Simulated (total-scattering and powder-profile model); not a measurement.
# TiS₂ on a powder diffractometer, simulated

TiS₂, trigonal, space group P3̄m1 (No. 164), a = 3.412 Å and c = 5.695 Å. The scan is simulated, not measured: kinematic lines for X-rays of 0.4138 Å, an instrument's peak width, crystallites of 60 nm, a background and counting noise; each point is the mean of six steps.

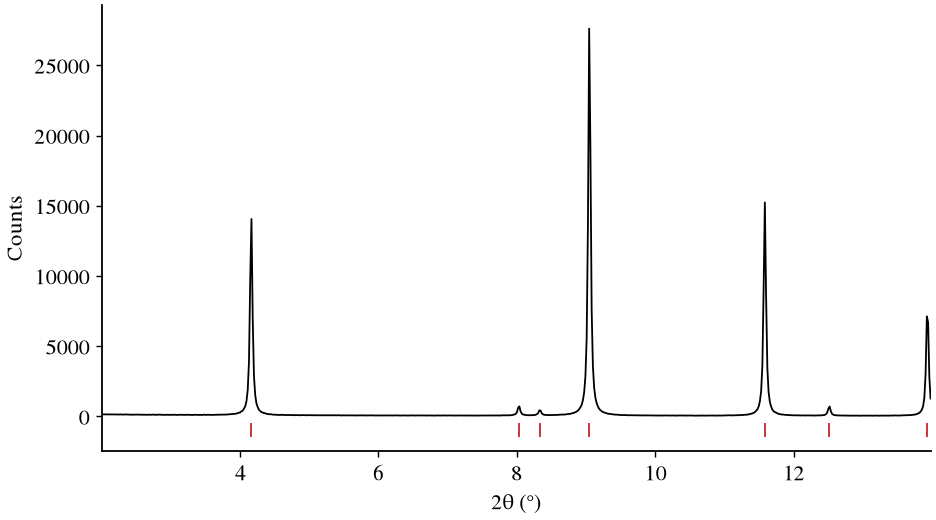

The ticks mark the lines that reach 0.4 % of the strongest; all four that reach 3 % of the strongest form maxima of their own. The highest peak, at 9.05°, is (011) with d = 2.623 Å.
